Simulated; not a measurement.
# How many bands does the GW gap of BaS (Fm-3m) need?, part 2 of 2

Wanted: a G0W0 gap for BaS (Fm-3m) that is converged in bands and cutoff, or an estimate of the limit.

G0W0 on PBE, plane waves, PAW; PAW set soft_1. Known limits of the many-body steps: not at the basis limit; no spin-orbit coupling.

So far. Step 4 (418 empty bands, screening to 200 eV): Against the run with 4×4×4 mesh, 194 empty bands, screening to 120 eV, PAW set soft_1 files, the gap moves by +0.11 eV.

### Step 5. Changing the frequency model: 4×4×4 mesh, 194 empty bands, screening to 120 eV, plasmon pole, PAW set soft_1 files

A plasmon pole stands in for the full frequency dependence of the screening; this run shows what that costs in accuracy. Bands and cutoff differ from the step before, so it is read against an earlier run that matches them.

Contents of input.yaml:

```yaml
crystal:
  lattice:
    - [0.0, 3.19375, 3.19375]
    - [3.19375, 0.0, 3.19375]
    - [3.19375, 3.19375, 0.0]
  atoms:
    - { symbol: Ba, position: [0.0, 0.0, 0.0] }
    - { symbol: S, position: [0.5, 0.5, 0.5] }
kpoints:
  mp_grid: { grid: [4, 4, 4] }
hamiltonian:
  xc: pbe
  pseudopotentials: { kind: paw, paw: { folder: soft_1 } }
scf:
  occupations: { method: fixed }
gw:
  n_empty_bands: 194
  ecut_chi: 120
  qp_bands: [v2, c2]
  qp_kpoints: band_edges
  screening: { model: godby_needs }
```

Run with:

```sh
$ dft run input.yaml --threads 24 --pin off --max-ram 82944MiB --backend cuda --events-out ev --progress --plain --runs-dir out --devices 1 --max-vram 78GiB
```

Numbers of over 12 decimals in the logs are rounded to 6 here.

Output:

```text
GPUs: using 1 of 1 available (devices: 1).
[...]
GPU FFT provider: cuFFT
GPU libraries: cuBLAS 13.8.1, cuFFT 12.4.0, cuSOLVER 12.3.2
[...]
Crystal: 2 atoms, lattice volume = 65.153 Å³
Basis set: ecut = 420 eV, 1243 PW (Γ)
Bands: 12, of which v1, the nominal top of the filled ones, is band 8 counted from 1 (7 counted from 0)
Symmetry: 48 space group operations
[...]
k-points: 8 of 64
[...]
2    10     11.4422    -6.9739    -4.3272   -11.9418  0.8133    12.0928    12.0829  root
[...]
7     7      5.3850   -17.2865     2.2558   -14.0996  0.7566     4.4518     4.4539  root
     7     8      5.3850   -17.2865     2.2558   -14.0996  0.7566     4.4518     4.4539  root
     7     9     10.1022    -5.7881    -4.0031   -10.3166  0.8161    10.6288    10.6275  root
     7    10     10.1022    -5.7881    -4.0031   -10.3166  0.8161    10.6288    10.6275  root
[key lines of the parts left out:]
SCF converged after 7 iterations
Free energy (F): -6856.016641 eV
Fermi energy:    5.808615 eV
```

The job ended after 2.5 s (1 × NVIDIA GB200 (shared by 2 runs) with 24 threads of Arm Neoverse V2, shared host; peak memory 1.2 GiB).

This step gave:

* bands summed: 202
* plasmon-pole fit frequency: 18.40 eV
* RPA ε∞ on this mesh (eigenvalues): 4.646, 4.646, 4.646
* plane waves in the screening matrix: 181
* G0W0 gap on the mesh: 3.368 eV
* k of the valence top: 0, 0, 0
* k of the conduction bottom: 0, -0.5, -0.5
* starting gap on the mesh: 2.202 eV
* least direct G0W0 gap on the computed points: 3.498 eV

Against the run with 4×4×4 mesh, 194 empty bands, screening to 120 eV, PAW set soft_1 files, the gap moves by −0.04 eV.

### Step 6. Changing the files: 4×4×4 mesh, 194 empty bands, screening to 120 eV, hard PAW files

Other atomic data (hard PAW) test the pseudisation: the cutoff goes from 420 to 510 eV, with the same valence electrons.

This step: G0W0 on PBE, plane waves, PAW.

input.yaml, the sections that differ from step 5:

```yaml
hamiltonian:
  xc: pbe
  pseudopotentials: { kind: paw, source: dft }
gw:
  n_empty_bands: 194
  ecut_chi: 120
  qp_bands: [v2, c2]
  qp_kpoints: band_edges
  screening: { model: contour_deformation }
# crystal, kpoints, scf: as in step 5
```

Output:

```text
GPUs: using 1 of 1 available (devices: 1).
[...]
GPU FFT provider: cuFFT
GPU libraries: cuBLAS 13.8.1, cuFFT 12.4.0, cuSOLVER 12.3.2
[...]
Crystal: 2 atoms, lattice volume = 65.153 Å³
Basis set: ecut = 510 eV, 1687 PW (Γ)
Bands: 12, of which v1, the nominal top of the filled ones, is band 8 counted from 1 (7 counted from 0)
Symmetry: 48 space group operations
[...]
k-points: 8 of 64
[...]
2    10     11.5040    -6.9825    -4.4223   -11.9495  0.7620    12.0562    12.0487  root
[...]
7     7      5.4442   -17.2832     2.2304   -14.0960  0.7532     4.4677     4.4874  root
     7     8      5.4442   -17.2832     2.2304   -14.0960  0.7532     4.4677     4.4874  root
     7     9     10.1646    -5.7961    -4.0415   -10.3240  0.7873    10.6537    10.6510  root
     7    10     10.1646    -5.7961    -4.0415   -10.3240  0.7873    10.6537    10.6510  root
[key lines of the parts left out:]
SCF converged after 7 iterations
Free energy (F): -6840.726599 eV
Fermi energy:    5.869555 eV
```

The job ended after 2.3 s (1 × NVIDIA GB200 (shared by 2 runs) with 24 threads; peak memory 1.2 GiB).

This step gave:

```
bands summed                                 : 202
RPA ε∞ on this mesh (eigenvalues)            : 4.643, 4.643, 4.643
plane waves in the screening matrix          : 181
G0W0 gap on the mesh                         : 3.391 eV
k of the valence top                         : 0, 0, 0
k of the conduction bottom                   : 0, -0.5, -0.5
starting gap on the mesh                     : 2.203 eV
least direct G0W0 gap on the computed points : 3.524 eV
```

Against the run with 4×4×4 mesh, 194 empty bands, screening to 120 eV, PAW set soft_1 files, the gap moves by −0.017 eV.

### Step 7. The runs together

Times are wall times on 1 × NVIDIA GB200 (shared by 2 runs) with 24 threads of Arm Neoverse V2, shared host, good to a factor of about two.

| mesh | files | frequency | bands summed | cutoff (eV) | start (eV) | G0W0 (eV) | time | host memory (GiB) |
| --- | --- | --- | --- | --- | --- | --- | --- | --- |
| 4×4×4 | PAW set soft_1 | contour deformation | 76 | 60 | 2.202 | 3.233 | 1.6 s | 1.2 |
| 4×4×4 | PAW set soft_1 | contour deformation | 202 | 120 | 2.202 | 3.408 | 2.2 s | 1.2 |
| 4×4×4 | PAW set soft_1 | contour deformation | 426 | 200 | 2.202 | 3.516 | 2.6 s | 1.5 |
| 4×4×4 | PAW set soft_1 | plasmon pole | 202 | 120 | 2.202 | 3.368 | 2.5 s | 1.2 |
| 4×4×4 | hard PAW | contour deformation | 202 | 120 | 2.203 | 3.391 | 2.3 s | 1.2 |

The parts of the quasiparticle energy at the two band edges (eV; QP = start + Σx + Σc − Vxc):

| run | edge | start | Σx | Σc | Vxc | Z | QP |
| --- | --- | --- | --- | --- | --- | --- | --- |
| 76 bands | valence top | 5.81 | -17.60 | 2.47 | -14.57 | 0.76 | 5.24 |
| 76 bands | conduction bottom | 8.01 | -4.78 | -3.41 | -8.65 | 0.81 | 8.48 |
| 202 bands | valence top | 5.81 | -17.60 | 2.14 | -14.57 | 0.75 | 4.91 |
| 202 bands | conduction bottom | 8.01 | -4.78 | -3.57 | -8.65 | 0.81 | 8.32 |
| 426 bands | valence top | 5.81 | -17.60 | 1.98 | -14.57 | 0.75 | 4.75 |
| 426 bands | conduction bottom | 8.01 | -4.78 | -3.62 | -8.65 | 0.81 | 8.27 |

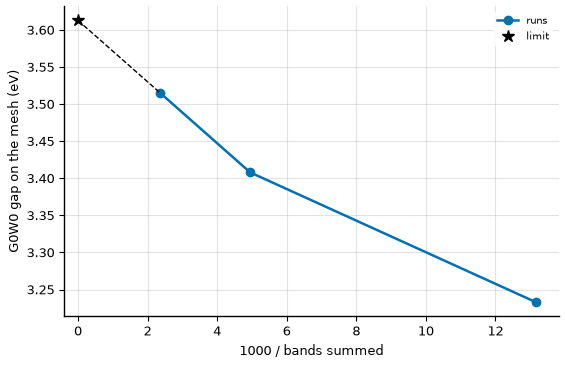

The gap against one over the number of bands; the dashed line carries the two highest rungs to the limit.

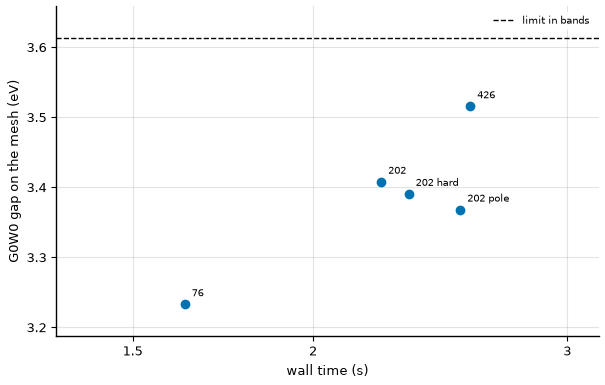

Result against wall time.

### Step 8. Summary of results

```yaml
76_bands_60_ev: 3.233 eV
202_bands_120_ev: 3.408 eV
426_bands_200_ev: 3.516 eV
estimated_limit_in_bands_and_cutoff: 3.61 eV
mesh_and_start: 4×4×4, PBE
```

**Reading.** A line in one over the bands through the two highest rungs gives 3.61 eV, +0.10 eV from the top rung; the pair below gives 3.51 eV, so the estimate is still climbing. The rungs stand 0.38 eV (76 bands), 0.20 eV (202 bands) and 0.10 eV (426 bands) from it. From 76 to 426 bands the gap moves by +0.28 eV. Σc changes by −0.49 eV at the valence top and −0.21 eV at the conduction bottom, so the valence edge carries most of the change. The plasmon-pole model gives −0.04 eV against contour deformation, 3 % of the correction, and saved no time in this program. Hard PAW files move the gap by −0.02 eV at equal bands and cutoff, +0.001 eV of it in the start. The cheapest rung within 0.1 eV of this estimate is that with 426 bands (2.6 s). The many-body steps are scalar-relativistic: spin-orbit coupling is not in them.

[Paths, hosts, dates, memory and timing lines, banners, echoed tables and standing remarks are left out of the program output.]

[Logs are printed without paths, hosts, clocks, repeated set-up lines and the standing remarks that a program may print on its own settings, such as how far it seeks lower states.]

[Runs of the session that timed out or met a known fault of the program may be left out.]

[Cells called generated may have been cut or substituted from an entry of the Crystallography Open Database or the Materials Project.]

[Hosts, paths, dates, database ids (printed as entryN), source tags and the programs' standing remarks are cut or masked in the printed files.]
